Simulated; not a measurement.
## Single-point calculation of ZnO

System: ZnO (8 atoms in the cell).
Method: DFT PBE, scalar-relativistic, plane waves, PAW, no spin polarisation.

The structure derives from an entry of the Crystallography Open Database. It belongs to a series of runs on one base structure; here: the crystal above the cut slid by 0.3 of the vector 1 a1 + 0 a2 (3.249 Å). Figures and captions count atoms from 1; the log counts them from 0 in places.

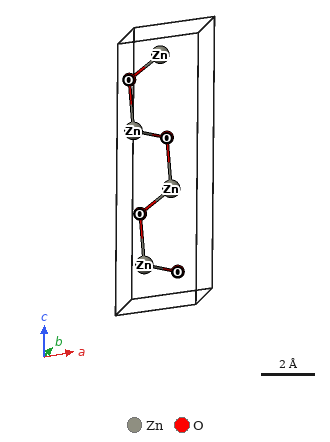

Fig. 1: The structure as given in the input (ball-and-stick view of the cell of the calculation, seen slightly off an axis). An atom can appear more than once, as a periodic image. Near neighbours in the periodic cell (some may lie outside the picture): Zn has 4 O at 1.97 to 2.21 Å; O has 4 Zn at 1.97 to 2.21 Å.

Input
```yaml
crystal:
  lattice:
    - [-1.624699362, -2.8140618419, 0.0]
    - [1.6246993619, -2.8140618419, 0.0]
    - [-0.4874098086, -0.8442185526, 10.4076]
  atoms:
    - { symbol: Zn, position: [0.3953166667, 0.6666666667, 0.9045] }
    - { symbol: Zn, position: [0.5453166667, 0.6666666667, 0.4045] }
    - { symbol: Zn, position: [0.2869833333, 0.3333333333, 0.1545] }
    - { symbol: Zn, position: [0.1369833333, 0.3333333333, 0.6545] }
    - { symbol: O, position: [0.6380016667, 0.6666666667, 0.09555] }
    - { symbol: O, position: [0.4880016667, 0.6666666667, 0.59555] }
    - { symbol: O, position: [0.2296683333, 0.3333333333, 0.34555] }
    - { symbol: O, position: [0.0796683333, 0.3333333333, 0.84555] }
basis:
  ecutwfc: 420
kpoints:
  mp_grid: { grid: [9, 9, 3] }
hamiltonian:
  xc: pbe
scf:
  occupations: { method: gaussian, width: 0.05 }
output:
  forces: true
  stress: true
  eigenvalues: true
  write_density: true
  write_potential: true
  elf: true
  volumetric_format: npy
```

Hardware: 2 threads of Arm Neoverse V2, 24 GiB of memory available, shared host.

Launch command:
```bash
dft run input.yaml --threads 2 --pin off --max-ram 5120MiB --backend cpu --events-out ev --progress --plain --runs-dir out
```

Output
```
Engine: dft, aarch64-unknown-linux-gnu
Pseudopotentials: kind: paw
Pseudopotential: Zn, paw, valence charge 12, recommended cutoff 420 eV (normal), Zn.paw
Pseudopotential: O, paw, valence charge 6, recommended cutoff 420 eV (normal), O.paw
Functional definition: PBE
  parameter kappa = 0.804
  parameter beta = 0.06672455060314922
  exchange = pbe_x(kappa = kappa, mu = beta*pi^2/3)
  correlation = pbe_c(beta = beta)
Crystal: 8 atoms, lattice volume = 95.167 Å³
Basis set: ecut = 420 eV, 1901 PW (Γ), exchange–correlation on 48×48×144 points (8 copies of the dense FFT grid, shifted against one another)
Bands: 44, of which v1, the nominal top of the filled ones, is band 36 counted from 1 (35 counted from 0)
Symmetry: 1 space group operations
Space group: P1 (ITA 1), of the structure as read, at distance tolerance 4.6e-5 Å
k-points: 122 of 243 (time reversal used)
Non-local potential: Zn, projectors of the file, l = 0: 2, l = 1: 2, l = 2: 3, l = 3: 1
Non-local potential: O, projectors of the file, l = 0: 2, l = 1: 2, l = 2: 1
PAW form: soft (Blöchl's): semilocal exchange-correlation on the pseudo side does not see the compensation charge
PAW one-centre angular grid: Zn, 590 points (default); XC on 64 Gauss nodes
PAW one-centre angular grid: O, 110 points (default); XC on 64 Gauss nodes
Initial density: superposition of atomic densities (neutral atoms: chi_scale 0, normalization atom), corrected by the library's trained network
Initial wavefunctions: pseudopotential atomic-orbital guess
Functional: x = pbe(κ = 0.804, μ = 0.2195149727645171), c = pbe(β = 0.06672455060314922)
SCF iter   1: F=—  HF=-15546.983825 eV  |F-HF|=—  |Δ(HF+E_count)|=         —  Δρ=1.42e-3  dr2=2.06e-3  ethr=1.77e-3  ⟨swp⟩=6.4  Hψ=20054  notcnv=0  defer=4
preconditioner: auto → Resta (q_TF=auto, 2.604 Å⁻¹)  ε∞=7.6  [insulator: Δε(μ)=0.620 eV  Ē_g=12.602 eV  σ=0.050 eV  W_gap=1.00  n_scr=34 (ndim 8)  ℏωp=32.3 eV  f_vac=0.030  D(μ)=0.00/eV (n_scr^D=0)  ε∞_Penn≈7.6]
SCF iter   2: F=—  HF=-15546.986772 eV  |F-HF|=—  |Δ(HF+E_count)|=   2.95e-3  Δρ=7.35e-4  dr2=4.03e-4  ethr=2.86e-6  ⟨swp⟩=2.0  Hψ=10737  notcnv=0  defer=67
SCF iter   3: F=—  HF=-15546.986862 eV  |F-HF|=—  |Δ(HF+E_count)|=   9.00e-5  Δρ=3.82e-4  dr2=1.87e-4  ethr=5.60e-7  ⟨swp⟩=2.0  Hψ=8802  notcnv=0  defer=67
SCF iter   4: F=—  HF=-15546.986905 eV  |F-HF|=—  |Δ(HF+E_count)|=   4.32e-5  Δρ=1.33e-4  dr2=3.15e-5  ethr=2.59e-7  ⟨swp⟩=2.0  Hψ=8621  notcnv=0  defer=67
SCF iter   5: F=—  HF=-15546.986908 eV  |F-HF|=—  |Δ(HF+E_count)|=   3.44e-6  Δρ=7.01e-5  dr2=5.76e-6  ethr=4.37e-8  ⟨swp⟩=2.0  Hψ=8801  notcnv=0  defer=67
SCF iter   6: F=—  HF=-15546.986909 eV  |F-HF|=—  |Δ(HF+E_count)|=   5.39e-7  Δρ=3.44e-5  dr2=1.42e-6  ethr=8.00e-9  ⟨swp⟩=2.1  Hψ=8705  notcnv=0  defer=67
SCF iter   7: F=—  HF=-15546.986909 eV  |F-HF|=—  |Δ(HF+E_count)|=   2.34e-7  Δρ=1.19e-5  dr2=1.14e-7  ethr=1.97e-9  ⟨swp⟩=2.0  Hψ=8666  notcnv=0  defer=67
SCF iter   8: F=-15546.986909 eV  HF=-15546.986909 eV  |F-HF|=1.61e-8  |Δ(HF+E_count)|=   1.84e-8  Δρ=7.09e-6  dr2=3.62e-8  ethr=1.39e-10  ⟨swp⟩=12.1  Hψ=39112  notcnv=0
SCF 1 converged in 8 iterations: F = -15546.986909 eV  dr2 = 3.62e-8
  greatest PAW one-centre occupation: 0.988 electrons in one spin orbital (limit 2), on the Zn atom at site 0 (counted from 0), in its partial waves of l = 2
SCF converged after 8 iterations
Free energy (F): -15546.986909 eV
Harris-Foulkes:  -15546.986909 eV  (|F-HF|=1.61e-8)
Internal energy: -15546.986909 eV  (E = F + TS)
E sigma→0 (E₀):  -15546.986909 eV
Fermi energy:    7.589524 eV
--- Per-component energies (eV) ---
  E_band       = 130.195204
  E_kinetic    = 1222.738085
  E_local      = -7970.807662  (includes V_loc(G=0)·N_el)
  E_nonlocal   = 2670.137930
  E_hartree    = 3272.906670
  E_xc         = -839.749743
  E_vxc        = -579.499474  (∫ρ·V_xc dr)
  E_paw        = -7960.537017  (= ΣΔE_a)
  E_vpaw       = -1758.194413  (= ΣTr[D̂ρ^β])
  E_aug_tail   = 0.008402  (compensation charges beyond the density's cutoff)
  E_ewald      = -5941.683575
  E_smearing   = -0.000000  (= −TS)
  E_closure    = 0.000000  (closes the sum)
  Σ components = -15546.986909   (vs F -15546.986909, Δ=0.00e0)
--- Forces (eV/Å), atoms counted from 1 ---
  atom   1  Zn    -0.12243307    -0.32458715     0.46027076
  atom   2  Zn     0.00090269     0.00302814    -0.07912849
  atom   3  Zn    -0.09392602     0.14559033     0.08264346
  atom   4  Zn    -0.01220168    -0.00743388    -0.07308184
  atom   5  O      0.47638119     0.33057724    -0.47621813
  atom   6  O     -0.00659118    -0.00105264     0.05938662
  atom   7  O      0.01644893     0.00911182     0.06582866
  atom   8  O     -0.25858489    -0.15525852    -0.03973710
  max |Σ_I F_I| component: 3.60e-5 eV/Å
--- Stress (GPa, compression-positive) ---
        4.213343      -0.585803       1.692290
       -0.585803       2.436579       2.045082
        1.692289       2.045082       4.379698
  P = ⅓ Tr σ = 3.6765 GPa (36.765 kbar)
--- Band table (eV; the first three rows and the last of 122) ---
  k-point 0: bands = ["-10.8647", "-10.5326", "-10.3603", "-9.9448", "1.1970", "1.2926", "1.3056", "1.3812", "1.5240", "1.5270", "1.5565", "1.6345", "1.6569", "1.7047", "1.7888", "2.0258", "2.3927", "2.4903", "2.7180", "2.7275", "2.8387", "2.8497", "2.9316", "2.9428", "3.1547", "4.7739", "5.0686", "6.4278", "6.4542", "6.6740", "6.7602", "6.9394", "6.9756", "7.1556", "7.2196", "7.2697", "7.9093", "10.4568", "10.6919", "12.4640", "15.1662", "17.2006", "17.5420", "19.6765"]
  k-point 1: bands = ["-10.8401", "-10.6154", "-10.2799", "-9.9671", "1.1931", "1.2925", "1.3091", "1.4098", "1.5242", "1.5261", "1.5456", "1.6048", "1.6566", "1.6975", "1.7868", "2.0094", "2.3890", "2.4798", "2.7200", "2.7230", "2.8412", "2.8508", "2.9361", "2.9419", "3.4070", "4.1729", "5.7200", "6.4118", "6.4535", "6.5654", "6.6973", "6.7522", "6.9504", "7.0079", "7.2186", "7.2440", "8.5596", "9.5769", "11.4897", "12.1888", "15.3992", "16.2899", "18.8093", "19.6617"]
  k-point 2: bands = ["-10.7999", "-10.4822", "-10.3114", "-9.9089", "1.1790", "1.2298", "1.3485", "1.4100", "1.5090", "1.5707", "1.6000", "1.6616", "1.6948", "1.7605", "1.7847", "2.0758", "2.3857", "2.4936", "2.7142", "2.7283", "2.8333", "2.8481", "2.9429", "2.9823", "3.1535", "4.7813", "5.0429", "5.9974", "6.2734", "6.3848", "6.5203", "6.5531", "6.6624", "6.8706", "7.0687", "7.1449", "8.7747", "10.8058", "11.0706", "12.9753", "15.1550", "17.1928", "17.4605", "18.5767"]
  k-point 121: bands = ["-10.2216", "-10.0736", "-9.9416", "-9.6208", "1.0727", "1.2705", "1.4175", "1.5992", "1.6479", "1.8217", "1.9403", "2.0813", "2.0933", "2.1964", "2.2443", "2.3738", "2.4940", "2.6406", "2.7729", "2.8248", "2.8803", "2.9477", "3.0183", "3.0579", "3.1822", "3.4890", "3.5662", "3.6865", "4.6455", "4.8349", "5.1128", "5.5664", "5.6758", "5.9355", "6.0165", "6.4054", "12.5794", "13.1959", "13.5419", "14.0897", "15.0599", "15.3843", "15.7494", "16.3270"]
```

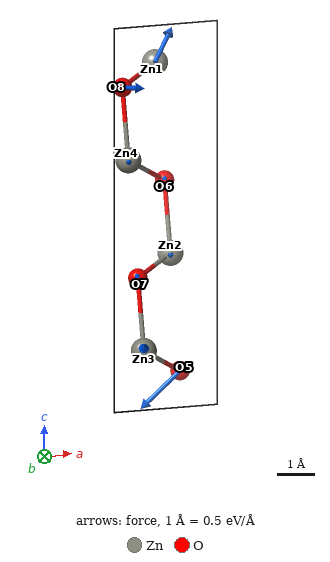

Fig. 2: Forces on the atoms as blue arrows (ball-and-stick view of the cell of the calculation, along the b axis; atoms are numbered from 1 in the order of the input). The largest act on O5 (0.75 eV/Å); Zn1 (0.58 eV/Å); O8 (0.30 eV/Å). The geometry is not a stationary point of this energy.

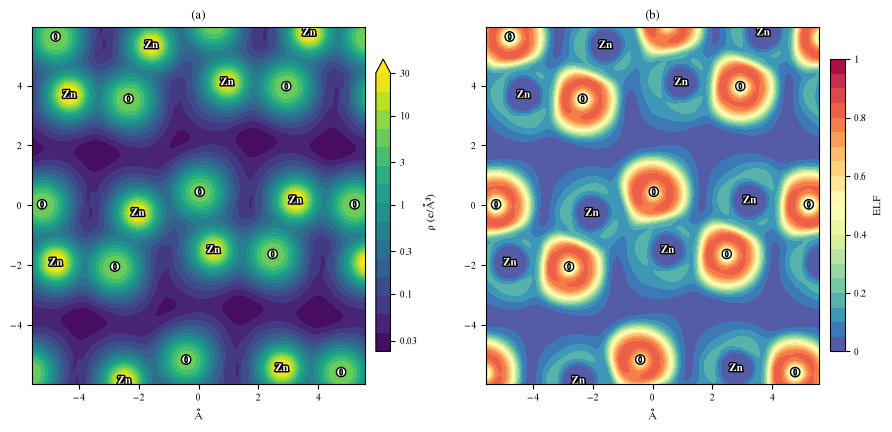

Fig. 3: (a) valence pseudo-density; (b) electron localisation function on the (11̄0) plane of the conventional cell. The section cuts through Zn and O sites. Zn–O (1.97 Å): ρ is about 0.6 e/Å³ halfway; the ELF is about 0.25 at the midpoint. Zn–O (2.21 Å): ρ at the midpoint is about 0.34 e/Å³; the ELF peaks at about 0.85 in the valence shell of O, 0.6 Å from its nucleus, and drops to about 0.10 between the two atoms, which marks ionic bonding with no shared pair. Away from the nuclei the density in this plane falls to 0.02 e/Å³ at its lowest. The fields are those of the smooth PAW valence density.

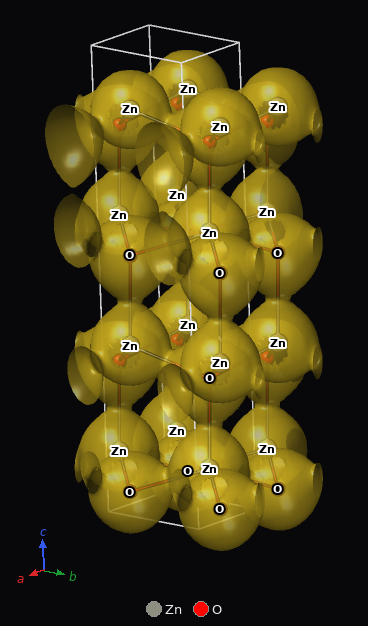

Fig. 4: Isosurface of the valence charge density (pseudo) at 0.5 e/Å³ (yellow), seen slightly off an axis. Sticks mark near contacts. The outline is the cell set on symmetry axes. At this value the density is joined into sheets; it holds about 85 % of the electrons treated as valence. It is pinched off along the Zn–O (2.21 Å) contacts. On the grid the lowest density along these lines, outside the cores, is 0.59 e/Å³ (Zn–O, 1.97 Å) and 0.34 e/Å³ (Zn–O, 2.21 Å).

Key numbers

- outcome: converged
- space group (tolerance 0.01 Å): P1 (1)
- electrons treated: 72
- free energy: −15546.9869 eV
- Fermi energy: 7.590 eV
- gap on the k-point mesh: 0.64 eV
- pressure: 3.68 GPa
- largest force (length of the vector): 0.750 eV/Å
- wall time: 27 s (CPU time 53 s)
- peak memory: 0.6 GiB
